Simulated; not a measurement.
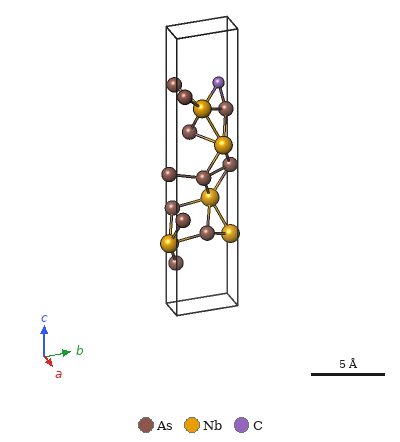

The input geometry (ball-and-stick view of the cell of the calculation, with the vacuum cut short, seen slightly off an axis). An atom can appear more than once, as a periodic image.

Geometry relaxation of Nb₄As₈C (part 1 of 3)

- system: Nb₄As₈C (slab, 13 atoms in the cell)
- method: DFT PBEsol, scalar-relativistic, plane waves, PAW, no spin polarisation

The structure derives from an entry of the Crystallography Open Database. The input holds or restrains some coordinates. Forces given for the steps count only the free coordinates. It belongs to a series of runs on one base structure; here: C put at a hollow As-As-As site.

## Input file
```yaml
crystal:
  lattice:
    - [3.3614136302, 0.0, 0.0]
    - [-1.6807068151, 4.6665806838, 0.0]
    - [0.0, 0.0, 32.162705036]
  atoms:
    - { symbol: As, position: [0.074675299, 0.1493505979, 0.2642812534] }
    - { symbol: Nb, position: [0.4855068744, 0.9710137487, 0.322421619] }
    - { symbol: As, position: [0.7695803228, 0.5391606456, 0.3408267817] }
    - { symbol: As, position: [0.0476396083, 0.0952792166, 0.3864040817] }
    - { symbol: Nb, position: [0.3317130568, 0.6634261135, 0.4048092445] }
    - { symbol: As, position: [0.7425446322, 0.4850892643, 0.46294961] }
    - { symbol: As, position: [0.4823434612, 0.9650646831, 0.4752303761] }
    - { symbol: Nb, position: [0.8923786072, 0.7842271194, 0.5331681956] }
    - { symbol: As, position: [0.1771752496, 0.3537063953, 0.5520908247] }
    - { symbol: As, position: [0.449715879, 0.9001638784, 0.5987258414] }
    - { symbol: Nb, position: [0.7328720433, 0.466167371, 0.6161332927] }
    - { symbol: As, position: [0.061788572, 0.1249728065, 0.6583903064] }
    - { symbol: C, position: [0.3951219054, 0.7916394732, 0.6577684681] }
basis:
  ecutwfc: 420
kpoints:
  mp_grid: { grid: [9, 6, 1] }
hamiltonian:
  xc: pbesol
scf:
  occupations: { method: gaussian, width: 0.1 }
output:
  forces: true
  eigenvalues: true
relax:
  adjacent_minimum: "off"
  f_tol: 0.03
  max_steps: 70
  constraints: [{ sites: [0, 1, 2, 3, 4, 5] }]
efield:
  axis: 3
  dipole_correction: true
  ramp_width: 0.04
```

Command:
```bash
dft run input.yaml --threads 4 --pin off --max-ram 10240MiB --backend cpu --events-out ev --progress --plain --runs-dir out
```

## What the program printed
```
Engine: dft, x86_64-unknown-linux-gnu
Pseudopotentials: kind: paw
Pseudopotential: As, paw, valence charge 15, recommended cutoff 420 eV (normal), As.paw
Pseudopotential: Nb, paw, valence charge 13, recommended cutoff 420 eV (normal), Nb.paw
Pseudopotential: C, paw, valence charge 4, recommended cutoff 420 eV (normal), C.paw
Functional definition: PBEsol
  exchange = pbesol_x
  correlation = pbesol_c
Crystal: 13 atoms, lattice volume = 504.514 Å³
Basis set: ecut = 420 eV, 9953 PW (Γ), exchange–correlation on 48×72×432 points (8 copies of the dense FFT grid, shifted against one another)
Bands: 106, of which v1, the nominal top of the filled ones, is band 88 counted from 1 (87 counted from 0)
Symmetry: 1 space group operations
Space group: P1 (ITA 1), of the structure as read, at distance tolerance 8.0e-5 Å
k-points: 28 of 54 (time reversal used)
Non-local potential: As, projectors of the file, l = 0: 2, l = 1: 2, l = 2: 3, l = 3: 1
Non-local potential: Nb, projectors of the file, l = 0: 3, l = 1: 2, l = 2: 2, l = 3: 1
Non-local potential: C, projectors of the file, l = 0: 2, l = 1: 2, l = 2: 1
PAW form: soft (Blöchl's): semilocal exchange-correlation on the pseudo side does not see the compensation charge
PAW frozen core: As, regenerated for the run's functional, and the local potential with it (the file was generated under x = pbe(κ = 0.804, μ = 0.2195149727645171), c = pbe(β = 0.06672455060314922))
PAW frozen core: Nb, regenerated for the run's functional, and the local potential with it (the file was generated under x = pbe(κ = 0.804, μ = 0.2195149727645171), c = pbe(β = 0.06672455060314922))
PAW frozen core: C, regenerated for the run's functional, and the local potential with it (the file was generated under x = pbe(κ = 0.804, μ = 0.2195149727645171), c = pbe(β = 0.06672455060314922))
PAW one-centre angular grid: As, 590 points (default); XC on 64 Gauss nodes
PAW one-centre angular grid: Nb, 590 points (default); XC on 64 Gauss nodes
PAW one-centre angular grid: C, 110 points (default); XC on 64 Gauss nodes
Initial density: superposition of atomic densities (neutral atoms: chi_scale 0, normalization atom), corrected by the library's trained network
Initial wavefunctions: pseudopotential atomic-orbital guess
Functional: x = pbesol(κ = 0.804, μ = 0.12345679012345678), c = pbesol(β = 0.046)
SCF iter   1: F=—  HF=-56732.334112 eV  |F-HF|=—  |Δ(HF+E_count)|=         —  Δρ=7.21e-3  dr2=6.17e0  ethr=1.77e-3  p=0.037 e·Å  D=1.31e-2 V/Å  ΔV_dip=-0.42 eV  dr2_dipole=3.21e0  V_vac-E_F(+/−)=5.24/5.66 eV  ⟨swp⟩=7.4  Hψ=11562  notcnv=0  defer=21
efield: sawtooth ramp at fractional position 0.9413 (placed from the atoms, in the widest stretch of the axis that holds none; the zero of the levels goes with the place), width 0.0400; the density the first Hamiltonian is built on has a dipole p = 0.037 e·Å; the dipole correction subtracts the counter field D = 1.31e-2 V/Å, which shifts the + side's vacuum level by -0.42 eV against the − side's; the planar-averaged density in the ramp window peaks in size at 1.3e-6 e/Å³
preconditioner: auto → LDOS  [metal: Δε(μ)=0.069 eV  Ē_g=7.402 eV  σ=0.100 eV  W_gap=0.37  n_scr=104 (ndim 8)  ℏωp=13.2 eV  f_vac=0.524  D(μ)=5.38/eV (n_scr^D=20)  β→1.0]
SCF iter   2: F=—  HF=-56732.260468 eV  |F-HF|=—  |Δ(HF+E_count)|=   7.36e-2  Δρ=4.44e-3  dr2=2.82e0  ethr=1.77e-3  p=0.073 e·Å  D=2.63e-2 V/Å  ΔV_dip=-0.85 eV  dr2_dipole=1.60e0  V_vac-E_F(+/−)=4.79/5.63 eV  ⟨swp⟩=2.0  Hψ=3589  notcnv=0  defer=268
SCF iter   3: F=—  HF=-56732.220125 eV  |F-HF|=—  |Δ(HF+E_count)|=   4.03e-2  Δρ=1.12e-3  dr2=8.77e-2  ethr=1.60e-3  p=0.054 e·Å  D=1.93e-2 V/Å  ΔV_dip=-0.62 eV  dr2_dipole=4.66e-2  V_vac-E_F(+/−)=5.01/5.63 eV  ⟨swp⟩=1.6  Hψ=2719  notcnv=0  defer=290
SCF iter   4: F=—  HF=-56732.212768 eV  |F-HF|=—  |Δ(HF+E_count)|=   7.36e-3  Δρ=3.50e-4  dr2=2.35e-3  ethr=4.98e-5  p=0.058 e·Å  D=2.07e-2 V/Å  ΔV_dip=-0.66 eV  dr2_dipole=3.54e-4  V_vac-E_F(+/−)=4.97/5.63 eV  ⟨swp⟩=2.0  Hψ=3577  notcnv=0  defer=293
SCF iter   5: F=—  HF=-56732.212894 eV  |F-HF|=—  |Δ(HF+E_count)|=   1.25e-4  Δρ=1.45e-4  dr2=1.86e-3  ethr=1.33e-6  p=0.058 e·Å  D=2.06e-2 V/Å  ΔV_dip=-0.66 eV  dr2_dipole=1.06e-3  V_vac-E_F(+/−)=4.96/5.62 eV  ⟨swp⟩=2.1  Hψ=3991  notcnv=0  defer=216
SCF iter   6: F=—  HF=-56732.212889 eV  |F-HF|=—  |Δ(HF+E_count)|=   4.75e-6  Δρ=5.85e-5  dr2=1.25e-4  ethr=1.06e-6  p=0.057 e·Å  D=2.06e-2 V/Å  ΔV_dip=-0.66 eV  dr2_dipole=5.94e-5  V_vac-E_F(+/−)=4.96/5.62 eV  ⟨swp⟩=1.2  Hψ=2674  notcnv=0  defer=216
SCF iter   7: F=-56732.212875 eV  HF=-56732.212885 eV  |F-HF|=9.77e-6  |Δ(HF+E_count)|=   3.74e-6  Δρ=1.85e-5  dr2=8.31e-6  ethr=1.28e-8  p=0.057 e·Å  D=2.05e-2 V/Å  ΔV_dip=-0.66 eV  dr2_dipole=3.10e-6  V_vac-E_F(+/−)=4.96/5.62 eV  ⟨swp⟩=12.2  Hψ=15763  notcnv=0
SCF 1 converged in 7 iterations: F = -56732.212875 eV  dr2 = 8.31e-6
  greatest PAW one-centre occupation: 0.999 electrons in one spin orbital (limit 2), on the As atom at site 9 (counted from 0), in its partial waves of l = 2
relax step   1: F+E_penalty+E_count = -56732.21287537 eV  Δ(F+E_penalty+E_count) = +0.000e0 eV  max|allowed force component| = 2.485e0 eV/Å  Δτ_max = 0.0000 Å  (7 SCF iters, dr2 threshold 2.25e-5 eV, accepted)
Initial density: handed on by an earlier stage of this run
Initial wavefunctions: those handed on with the density
iter 1 solved again at ethr=2.67e-4 eV; its pass at ethr=3.10e-3 eV (dr2=4.69e-1 eV) is discarded
SCF iter   1: F=—  HF=-56733.099481 eV  |F-HF|=—  |Δ(HF+E_count)|=         —  Δρ=7.32e-3  dr2=4.68e-1  ethr=2.67e-4  p=0.057 e·Å  D=2.05e-2 V/Å  ΔV_dip=-0.66 eV  dr2_dipole=1.53e-3  V_vac-E_F(+/−)=4.98/5.64 eV  ⟨swp⟩=1.8  Hψ=10150  notcnv=0  defer=188
efield: sawtooth ramp at fractional position 0.9413 (handed on by an earlier solve), width 0.0400; the density the first Hamiltonian is built on has a dipole p = 0.057 e·Å; the dipole correction subtracts the counter field D = 2.05e-2 V/Å, which shifts the + side's vacuum level by -0.66 eV against the − side's; the planar-averaged density in the ramp window peaks in size at 1.4e-7 e/Å³
preconditioner: auto → LDOS  [metal: Δε(μ)=0.052 eV  Ē_g=7.388 eV  σ=0.100 eV  W_gap=0.27  n_scr=104 (ndim 8)  ℏωp=13.2 eV  f_vac=0.521  D(μ)=8.24/eV (n_scr^D=38)  β→1.0]
SCF iter   2: F=—  HF=-56733.064687 eV  |F-HF|=—  |Δ(HF+E_count)|=   3.48e-2  Δρ=4.44e-3  dr2=3.10e-1  ethr=2.66e-4  p=0.052 e·Å  D=1.88e-2 V/Å  ΔV_dip=-0.60 eV  dr2_dipole=8.68e-3  V_vac-E_F(+/−)=5.03/5.63 eV  ⟨swp⟩=2.2  Hψ=3816  notcnv=0  defer=188
SCF iter   3: F=—  HF=-56733.036757 eV  |F-HF|=—  |Δ(HF+E_count)|=   2.79e-2  Δρ=1.57e-3  dr2=3.42e-2  ethr=1.76e-4  p=0.055 e·Å  D=1.99e-2 V/Å  ΔV_dip=-0.64 eV  dr2_dipole=1.25e-4  V_vac-E_F(+/−)=4.99/5.63 eV  ⟨swp⟩=2.2  Hψ=3759  notcnv=0  defer=188
SCF iter   4: F=—  HF=-56733.033659 eV  |F-HF|=—  |Δ(HF+E_count)|=   3.10e-3  Δρ=6.26e-4  dr2=4.46e-3  ethr=1.94e-5  p=0.055 e·Å  D=1.98e-2 V/Å  ΔV_dip=-0.64 eV  dr2_dipole=6.67e-6  V_vac-E_F(+/−)=4.99/5.63 eV  ⟨swp⟩=2.2  Hψ=3939  notcnv=0  defer=245
SCF iter   5: F=—  HF=-56733.033228 eV  |F-HF|=—  |Δ(HF+E_count)|=   4.31e-4  Δρ=2.92e-4  dr2=8.06e-4  ethr=2.53e-6  p=0.055 e·Å  D=1.97e-2 V/Å  ΔV_dip=-0.63 eV  dr2_dipole=2.25e-6  V_vac-E_F(+/−)=5.00/5.63 eV  ⟨swp⟩=2.3  Hψ=3445  notcnv=0  defer=245
SCF iter   6: F=—  HF=-56733.033169 eV  |F-HF|=—  |Δ(HF+E_count)|=   5.85e-5  Δρ=1.22e-4  dr2=1.81e-4  ethr=4.58e-7  p=0.055 e·Å  D=1.97e-2 V/Å  ΔV_dip=-0.63 eV  dr2_dipole=1.16e-5  V_vac-E_F(+/−)=4.99/5.63 eV  ⟨swp⟩=2.9  Hψ=3839  notcnv=0  defer=244
SCF iter   7: F=-56733.033150 eV  HF=-56733.033159 eV  |F-HF|=8.62e-6  |Δ(HF+E_count)|=   1.07e-5  Δρ=3.56e-5  dr2=1.32e-5  ethr=5.68e-8  p=0.055 e·Å  D=1.97e-2 V/Å  ΔV_dip=-0.64 eV  dr2_dipole=1.94e-6  V_vac-E_F(+/−)=4.99/5.63 eV  ⟨swp⟩=11.8  Hψ=14124  notcnv=0
SCF 2 converged in 7 iterations: F = -56733.033150 eV  dr2 = 1.32e-5
relax step   2: F+E_penalty+E_count = -56733.03315010 eV  Δ(F+E_penalty+E_count) = -8.203e-1 eV  max|allowed force component| = 9.426e-1 eV/Å  Δτ_max = 0.1988 Å  (7 SCF iters, dr2 threshold 1.00e-4 eV, accepted)
[... from here on the SCF iterations and repeated set-up lines of each step are left out, up to the last step ...]
SCF 3 converged in 6 iterations: F = -56733.458949 eV  dr2 = 2.67e-5
relax step   3: F+E_penalty+E_count = -56733.45894860 eV  Δ(F+E_penalty+E_count) = -4.258e-1 eV  max|allowed force component| = 5.998e-1 eV/Å  Δτ_max = 0.2000 Å  (6 SCF iters, dr2 threshold 5.55e-5 eV, accepted)
SCF 4 converged in 6 iterations: F = -56733.651734 eV  dr2 = 1.80e-5
relax step   4: F+E_penalty+E_count = -56733.65173360 eV  Δ(F+E_penalty+E_count) = -1.928e-1 eV  max|allowed force component| = 4.556e-1 eV/Å  Δτ_max = 0.1950 Å  (6 SCF iters, dr2 threshold 5.18e-5 eV, accepted)
SCF 5 converged in 5 iterations: F = -56733.708133 eV  dr2 = 2.47e-5
relax step   5: F+E_penalty+E_count = -56733.70813253 eV  Δ(F+E_penalty+E_count) = -5.640e-2 eV  max|allowed force component| = 3.631e-1 eV/Å  Δτ_max = 0.1902 Å  (5 SCF iters, dr2 threshold 8.40e-5 eV, accepted)
SCF 6 converged in 6 iterations: F = -56733.758428 eV  dr2 = 7.55e-6
relax step   6: F+E_penalty+E_count = -56733.75842769 eV  Δ(F+E_penalty+E_count) = -5.030e-2 eV  max|allowed force component| = 3.065e-1 eV/Å  Δτ_max = 0.1927 Å  (6 SCF iters, dr2 threshold 7.61e-5 eV, accepted)
SCF 7 converged in 5 iterations: F = -56733.834000 eV  dr2 = 1.61e-5
relax step   7: F+E_penalty+E_count = -56733.83400034 eV  Δ(F+E_penalty+E_count) = -7.557e-2 eV  max|allowed force component| = 3.541e-1 eV/Å  Δτ_max = 0.1910 Å  (5 SCF iters, dr2 threshold 5.97e-5 eV, accepted)
SCF 8 converged in 5 iterations: F = -56733.906622 eV  dr2 = 1.45e-5
relax step   8: F+E_penalty+E_count = -56733.90662216 eV  Δ(F+E_penalty+E_count) = -7.262e-2 eV  max|allowed force component| = 2.608e-1 eV/Å  Δτ_max = 0.1954 Å  (5 SCF iters, dr2 threshold 8.94e-5 eV, accepted)
SCF 9 converged in 5 iterations: F = -56733.959197 eV  dr2 = 8.65e-6
relax step   9: F+E_penalty+E_count = -56733.95919709 eV  Δ(F+E_penalty+E_count) = -5.257e-2 eV  max|allowed force component| = 3.600e-1 eV/Å  Δτ_max = 0.1951 Å  (5 SCF iters, dr2 threshold 3.69e-5 eV, accepted)
SCF 10 converged in 5 iterations: F = -56734.002784 eV  dr2 = 1.86e-5
relax step  10: F+E_penalty+E_count = -56734.00278390 eV  Δ(F+E_penalty+E_count) = -4.359e-2 eV  max|allowed force component| = 2.452e-1 eV/Å  Δτ_max = 0.1952 Å  (5 SCF iters, dr2 threshold 7.03e-5 eV, accepted)
SCF 11 converged in 5 iterations: F = -56734.035524 eV  dr2 = 1.41e-5
relax step  11: F+E_penalty+E_count = -56734.03552369 eV  Δ(F+E_penalty+E_count) = -3.274e-2 eV  max|allowed force component| = 1.897e-1 eV/Å  Δτ_max = 0.1928 Å  (5 SCF iters, dr2 threshold 2.79e-5 eV, accepted)
SCF 12 converged in 5 iterations: F = -56734.069265 eV  dr2 = 1.39e-5
relax step  12: F+E_penalty+E_count = -56734.06926542 eV  Δ(F+E_penalty+E_count) = -3.374e-2 eV  max|allowed force component| = 1.573e-1 eV/Å  Δτ_max = 0.1950 Å  (5 SCF iters, dr2 threshold 1.67e-5 eV, accepted)
SCF 13 converged in 5 iterations: F = -56734.091955 eV  dr2 = 1.17e-5
relax step  13: F+E_penalty+E_count = -56734.09195468 eV  Δ(F+E_penalty+E_count) = -2.269e-2 eV  max|allowed force component| = 1.117e-1 eV/Å  Δτ_max = 0.1935 Å  (5 SCF iters, dr2 threshold 1.48e-5 eV, accepted)
SCF 14 converged in 8 iterations: F = -56734.122729 eV  dr2 = 3.04e-8
relax step  14: F+E_penalty+E_count = -56734.12272892 eV  Δ(F+E_penalty+E_count) = -3.077e-2 eV  max|allowed force component| = 1.594e-1 eV/Å  Δτ_max = 0.2000 Å  (8 SCF iters, dr2 threshold 6.29e-6 eV, accepted)
SCF 15 converged in 5 iterations: F = -56734.162979 eV  dr2 = 1.16e-5
relax step  15: F+E_penalty+E_count = -56734.16297894 eV  Δ(F+E_penalty+E_count) = -4.025e-2 eV  max|allowed force component| = 3.536e-1 eV/Å  Δτ_max = 0.1917 Å  (5 SCF iters, dr2 threshold 1.28e-5 eV, accepted)
SCF 16 converged in 5 iterations: F = -56734.256689 eV  dr2 = 1.75e-5
relax step  16: F+E_penalty+E_count = -56734.25668901 eV  Δ(F+E_penalty+E_count) = -9.371e-2 eV  max|allowed force component| = 4.216e-1 eV/Å  Δτ_max = 0.1971 Å  (5 SCF iters, dr2 threshold 1.00e-4 eV, accepted)
SCF 17 converged in 5 iterations: F = -56734.369456 eV  dr2 = 5.47e-5
relax step  17: F+E_penalty+E_count = -56734.36945564 eV  Δ(F+E_penalty+E_count) = -1.128e-1 eV  max|allowed force component| = 3.650e-1 eV/Å  Δτ_max = 0.1939 Å  (5 SCF iters, dr2 threshold 1.00e-4 eV, accepted)
SCF 18 converged in 5 iterations: F = -56734.424909 eV  dr2 = 2.54e-5
relax step  18: F+E_penalty+E_count = -56734.42490872 eV  Δ(F+E_penalty+E_count) = -5.545e-2 eV  max|allowed force component| = 3.730e-1 eV/Å  Δτ_max = 0.1945 Å  (5 SCF iters, dr2 threshold 9.98e-5 eV, accepted)
SCF 19 converged in 5 iterations: F = -56734.460212 eV  dr2 = 9.11e-6
relax step  19: F+E_penalty+E_count = -56734.46021244 eV  Δ(F+E_penalty+E_count) = -3.530e-2 eV  max|allowed force component| = 3.239e-1 eV/Å  Δτ_max = 0.2000 Å  (5 SCF iters, dr2 threshold 1.00e-4 eV, accepted)
SCF 20 converged in 5 iterations: F = -56734.490095 eV  dr2 = 1.28e-5
relax step  20: F+E_penalty+E_count = -56734.49009522 eV  Δ(F+E_penalty+E_count) = -2.988e-2 eV  max|allowed force component| = 1.825e-1 eV/Å  Δτ_max = 0.1982 Å  (5 SCF iters, dr2 threshold 7.91e-5 eV, accepted)
SCF 21 converged in 6 iterations: F = -56734.503778 eV  dr2 = 1.90e-6
relax step  21: F+E_penalty+E_count = -56734.50377785 eV  Δ(F+E_penalty+E_count) = -1.368e-2 eV  max|allowed force component| = 1.063e-1 eV/Å  Δτ_max = 0.1975 Å  (6 SCF iters, dr2 threshold 1.06e-5 eV, accepted)
SCF 22 converged in 6 iterations: F = -56734.505325 eV  dr2 = 1.55e-7
relax step  22: F+E_penalty+E_count = -56734.50532471 eV  Δ(F+E_penalty+E_count) = -1.547e-3 eV  max|allowed force component| = 3.229e-2 eV/Å  Δτ_max = 0.0408 Å  (6 SCF iters, dr2 threshold 3.59e-6 eV, accepted)
SCF iter   1: F=—  HF=-56734.505823 eV  |F-HF|=—  |Δ(HF+E_count)|=         —  Δρ=7.16e-4  dr2=1.13e-2  ethr=4.66e-5  p=0.143 e·Å  D=5.13e-2 V/Å  ΔV_dip=-1.65 eV  dr2_dipole=5.47e-3  V_vac-E_F(+/−)=3.98/5.63 eV  ⟨swp⟩=2.1  Hψ=4759  notcnv=0  defer=278
efield: sawtooth ramp at fractional position 0.9413 (handed on by an earlier solve), width 0.0400; the density the first Hamiltonian is built on has a dipole p = 0.143 e·Å; the dipole correction subtracts the counter field D = 5.13e-2 V/Å, which shifts the + side's vacuum level by -1.65 eV against the − side's; the planar-averaged density in the ramp window peaks in size at 3.2e-7 e/Å³
preconditioner: auto → LDOS  [metal: Δε(μ)=0.013 eV  Ē_g=7.404 eV  σ=0.100 eV  W_gap=0.07  n_scr=104 (ndim 8)  ℏωp=13.2 eV  f_vac=0.506  D(μ)=7.62/eV (n_scr^D=34)  β→1.0]
SCF iter   2: F=—  HF=-56734.505406 eV  |F-HF|=—  |Δ(HF+E_count)|=   4.17e-4  Δρ=2.82e-4  dr2=7.26e-4  ethr=6.43e-6  p=0.142 e·Å  D=5.09e-2 V/Å  ΔV_dip=-1.64 eV  dr2_dipole=1.65e-5  V_vac-E_F(+/−)=3.99/5.63 eV  ⟨swp⟩=2.0  Hψ=4062  notcnv=0  defer=278
SCF iter   3: F=—  HF=-56734.505329 eV  |F-HF|=—  |Δ(HF+E_count)|=   7.75e-5  Δρ=1.45e-4  dr2=3.09e-4  ethr=4.13e-7  p=0.143 e·Å  D=5.13e-2 V/Å  ΔV_dip=-1.65 eV  dr2_dipole=1.22e-5  V_vac-E_F(+/−)=3.98/5.63 eV  ⟨swp⟩=3.0  Hψ=5542  notcnv=0  defer=278
SCF iter   4: F=—  HF=-56734.505272 eV  |F-HF|=—  |Δ(HF+E_count)|=   5.69e-5  Δρ=5.53e-5  dr2=4.07e-5  ethr=1.75e-7  p=0.143 e·Å  D=5.13e-2 V/Å  ΔV_dip=-1.65 eV  dr2_dipole=6.44e-6  V_vac-E_F(+/−)=3.98/5.63 eV  ⟨swp⟩=2.0  Hψ=3901  notcnv=0  defer=278
SCF iter   5: F=—  HF=-56734.505519 eV  |F-HF|=—  |Δ(HF+E_count)|=   2.47e-4  Δρ=1.28e-5  dr2=3.45e-6  ethr=2.31e-8  p=0.143 e·Å  D=5.12e-2 V/Å  ΔV_dip=-1.65 eV  dr2_dipole=7.57e-7  V_vac-E_F(+/−)=3.98/5.63 eV  ⟨swp⟩=2.2  Hψ=3925  notcnv=0  defer=278
SCF iter   6: F=—  HF=-56734.505519 eV  |F-HF|=—  |Δ(HF+E_count)|=   4.16e-7  Δρ=3.71e-6  dr2=3.50e-7  ethr=1.96e-9  p=0.143 e·Å  D=5.12e-2 V/Å  ΔV_dip=-1.65 eV  dr2_dipole=6.59e-8  V_vac-E_F(+/−)=3.99/5.63 eV  ⟨swp⟩=2.1  Hψ=3565  notcnv=0  defer=278
SCF iter   7: F=-56734.505519 eV  HF=-56734.505519 eV  |F-HF|=3.98e-8  |Δ(HF+E_count)|=   1.24e-8  Δρ=1.30e-6  dr2=6.17e-8  ethr=5.68e-11  p=0.143 e·Å  D=5.12e-2 V/Å  ΔV_dip=-1.65 eV  dr2_dipole=5.94e-9  V_vac-E_F(+/−)=3.99/5.63 eV  ⟨swp⟩=12.0  Hψ=14331  notcnv=0
SCF 23 converged in 7 iterations: F = -56734.505519 eV  dr2 = 6.17e-8
relax step  23: F+E_penalty+E_count = -56734.50551882 eV  Δ(F+E_penalty+E_count) = -1.941e-4 eV  max|allowed force component| = 2.879e-2 eV/Å  Δτ_max = 0.0211 Å  (7 SCF iters, accepted)
```

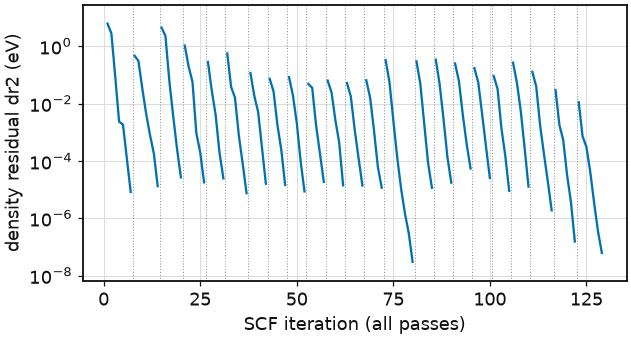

Convergence of the self-consistent field: density residual dr2 against the SCF iteration. The dotted lines part the SCF passes of the relaxation: geometry steps, rejected trials and re-solves on a re-selected basis. The 23 passes take 5 to 8 iterations each, 129 in all.

The PBEsol relaxation behind this (13 atoms in its input) took 6.9 min on 4 threads of AMD EPYC 9R45 (Zen 5), with a peak memory of 2.2 GiB. The host was shared, and the program was a development build.
